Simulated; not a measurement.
## Single-point calculation, with input and output: Rb

The run: single-point calculation of Rb (I4/mmm, 1 atom in the cell). Method and program: DFT LDA, scalar-relativistic, plane waves, PAW, no spin polarisation.

The structure derives from an entry of the Crystallography Open Database. Figures and captions count atoms from 1; the log counts them from 0 in places.

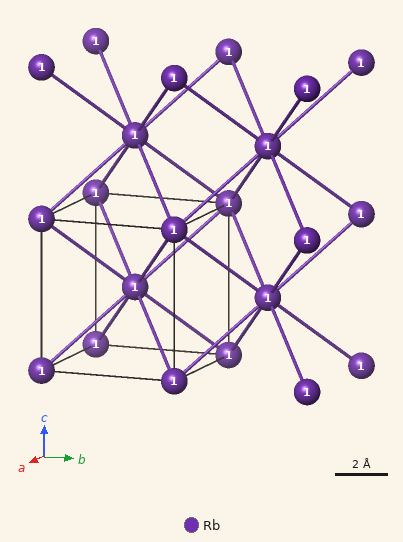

Fig. 1: The input geometry (ball-and-stick view of the cell 2 times as large as that of the calculation, set on its symmetry axes, repeated 1 × 2 × 2, seen slightly off an axis; atoms are numbered from 1 in the order of the input). Near neighbours in the crystal (not all of them lie inside the picture): Rb has 8 Rb at 4.91 Å.

Input:
```yaml
crystal:
  lattice:
    - [-2.7610317234, 2.7610317234, 2.9752877851]
    - [2.7610317234, -2.7610317234, 2.9752877851]
    - [2.7610317234, 2.7610317234, -2.9752877851]
  atoms:
    - { symbol: Rb, position: [0.0, 0.0, 0.0] }
basis:
  ecutwfc: 420
kpoints:
  mp_grid: { grid: [14, 14, 14] }
hamiltonian:
  xc: lda
scf:
  occupations: { method: gaussian, width: 0.15 }
output:
  forces: true
  stress: true
  eigenvalues: true
  write_density: true
  write_potential: true
  elf: true
  volumetric_format: npy
```

Machine: 1 thread of Intel Xeon (Sapphire Rapids), 32 GiB of memory available, shared host.

Launch command:
```bash
dft run input.yaml --threads 1 --pin off --max-ram 2048MiB --backend cpu --events-out ev --progress --plain --runs-dir out
```

The program's output:
```
Engine: dft, x86_64-unknown-linux-gnu
Pseudopotentials: kind: paw
Pseudopotential: Rb, paw, valence charge 9, recommended cutoff 420 eV (normal), Rb.paw
Functional definition: SPW92
  exchange = slater_x
  correlation = pw_c
Crystal: 1 atoms, lattice volume = 90.726 Å³
Basis set: ecut = 420 eV, 1745 PW (Γ)
Bands: 9, of which v1, the nominal top of the filled ones, is band 5 counted from 1 (4 counted from 0)
Symmetry: 16 space group operations
Space group: I4/mmm (ITA 139), of the structure as read, at distance tolerance 4.5e-5 Å
k-points: 244 of 2744
Non-local potential: Rb, projectors of the file, l = 0: 3, l = 1: 2, l = 2: 2
PAW form: soft (Blöchl's): semilocal exchange-correlation on the pseudo side does not see the compensation charge
PAW frozen core: Rb, regenerated for the run's functional, and the local potential with it (the file was generated under x = pbe(κ = 0.804, μ = 0.2195149727645171), c = pbe(β = 0.06672455060314922))
PAW one-centre angular grid: Rb, 110 points (default); XC on 64 Gauss nodes
Initial density: superposition of atomic densities (neutral atoms: chi_scale 0, normalization atom), corrected by the library's trained network
Initial wavefunctions: pseudopotential atomic-orbital guess
Functional: x = slater, c = lda
SCF iter   1: F=—  HF=-3170.741459 eV  |F-HF|=—  |Δ(HF+E_count)|=         —  Δρ=2.62e-3  dr2=2.58e-3  ethr=1.77e-3  ⟨swp⟩=7.3  Hψ=18021  notcnv=0
preconditioner: auto → Kerker (q_TF=auto, 1.856 Å⁻¹)  [metal: Δε(μ)=0.017 eV  Ē_g=3.526 eV  σ=0.150 eV  W_gap=0.06  n_scr=12 (ndim 8)  ℏωp=3.9 eV  f_vac=0.000  D(μ)=0.95/eV (n_scr^D=0)]
SCF iter   2: F=—  HF=-3170.741756 eV  |F-HF|=—  |Δ(HF+E_count)|=   2.96e-4  Δρ=1.37e-3  dr2=7.88e-4  ethr=2.87e-5  ⟨swp⟩=1.8  Hψ=4672  notcnv=0
SCF iter   3: F=—  HF=-3170.741836 eV  |F-HF|=—  |Δ(HF+E_count)|=   8.08e-5  Δρ=1.75e-4  dr2=4.55e-5  ethr=8.76e-6  ⟨swp⟩=2.1  Hψ=3284  notcnv=0
SCF iter   4: F=—  HF=-3170.741865 eV  |F-HF|=—  |Δ(HF+E_count)|=   2.85e-5  Δρ=1.02e-4  dr2=1.15e-5  ethr=5.06e-7  ⟨swp⟩=2.2  Hψ=3270  notcnv=0
SCF iter   5: F=—  HF=-3170.741866 eV  |F-HF|=—  |Δ(HF+E_count)|=   1.44e-6  Δρ=3.76e-5  dr2=2.74e-6  ethr=1.28e-7  ⟨swp⟩=2.0  Hψ=2944  notcnv=0
SCF iter   6: F=-3170.741866 eV  HF=-3170.741866 eV  |F-HF|=1.19e-9  |Δ(HF+E_count)|=   1.83e-8  Δρ=5.89e-6  dr2=7.36e-8  ethr=1.11e-9  ⟨swp⟩=8.9  Hψ=17428  notcnv=0
SCF 1 converged in 6 iterations: F = -3170.741866 eV  dr2 = 7.36e-8
  greatest PAW one-centre occupation: 0.975 electrons in one spin orbital (limit 2), on the Rb atom at site 0 (counted from 0), in its partial waves of l = 0
SCF converged after 6 iterations
Free energy (F): -3170.741866 eV
Harris-Foulkes:  -3170.741866 eV  (|F-HF|=1.19e-9)
Internal energy: -3170.731191 eV  (E = F + TS)
E sigma→0 (E₀):  -3170.736529 eV
Entropy (-TS):   -0.010675 eV (-10.675 meV/atom)
Fermi energy:    1.731865 eV
--- Per-component energies (eV) ---
  E_band       = -120.508312
  E_kinetic    = 190.846803
  E_local      = -712.646437  (includes V_loc(G=0)·N_el)
  E_nonlocal   = 177.913865
  E_hartree    = 198.693874
  E_xc         = -127.309252
  E_vxc        = -134.092345  (∫ρ·V_xc dr)
  E_paw        = -2523.642447  (= ΣΔE_a)
  E_vpaw       = -39.913023  (= ΣTr[D̂ρ^β])
  E_aug_tail   = -0.000002  (compensation charges beyond the density's cutoff)
  E_ewald      = -374.858855
  E_core_change = 0.271259  (= ΣΔE_core)
  E_smearing   = -0.010675  (= −TS)
  E_closure    = 0.000000  (closes the sum)
  Σ components = -3170.741866   (vs F -3170.741866, Δ=0.00e0)
--- Forces (eV/Å), atoms counted from 1 ---
  atom   1  Rb     0.00000000     0.00000000     0.00000000
  max |Σ_I F_I| component: 7.89e-31 eV/Å
--- Stress (GPa, compression-positive) ---
       -0.410625       0.000000       0.000000
        0.000000      -0.410625       0.000000
        0.000000      -0.000000      -0.414876
  P = ⅓ Tr σ = -0.4120 GPa (-4.120 kbar)
--- Band table (eV; the first three rows and the last of 244) ---
  k-point 0: bands = ["-27.1338", "-11.1667", "-11.1667", "-11.1665", "-0.2527", "5.2261", "5.2261", "5.5795", "6.0431"]
  k-point 1: bands = ["-27.1336", "-11.1717", "-11.1683", "-11.1669", "-0.1885", "5.1285", "5.2794", "5.4820", "6.0346"]
  k-point 2: bands = ["-27.1330", "-11.1856", "-11.1735", "-11.1675", "0.0010", "4.8958", "5.1232", "5.4379", "6.0251"]
  k-point 243: bands = ["-27.1262", "-11.2472", "-11.2324", "-11.2324", "2.9127", "3.1177", "4.5241", "5.2324", "5.2324"]
```

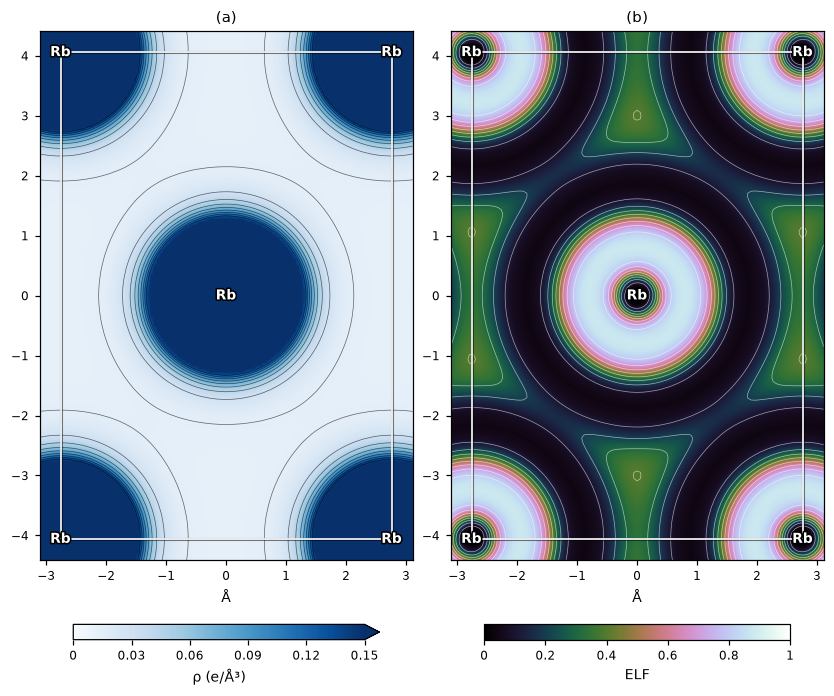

Fig. 2: (a) valence electron density; (b) ELF on the (101̄) plane of the conventional cell. The plane passes through Rb nuclei. Rb–Rb (4.91 Å): ρ is about 0.01 e/Å³ halfway; the ELF is about 0.15 at the midpoint; no shared electron pair. Away from the nuclei the density in this plane falls to 0.01 e/Å³ at its lowest. The strong features right at Rb lie inside the PAW spheres (semicore, d or f shells) and say nothing about bonding. Core electrons are frozen (PAW), so the fields are smoothed inside the atomic spheres.

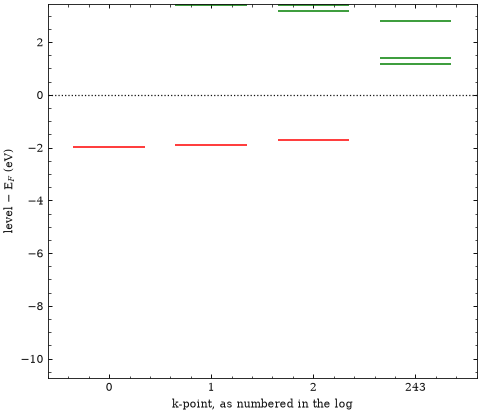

Fig. 3: Kohn–Sham levels near the Fermi level (dotted) at the few k-points that the log prints; levels within 0.02 eV of each other stand side by side. The system is metallic on the full mesh.

Results in brief:

- outcome: converged
- space group (tolerance 0.01 Å): I4/mmm (139)
- electrons treated: 9
- free energy: −3170.7419 eV
- Fermi energy: 1.732 eV
- gap on the k-point mesh: none (metallic)
- pressure: −0.41 GPa
- largest force (length of the vector): under 0.001 eV/Å
- wall time: 8.4 s
- peak memory: 0.51 GiB
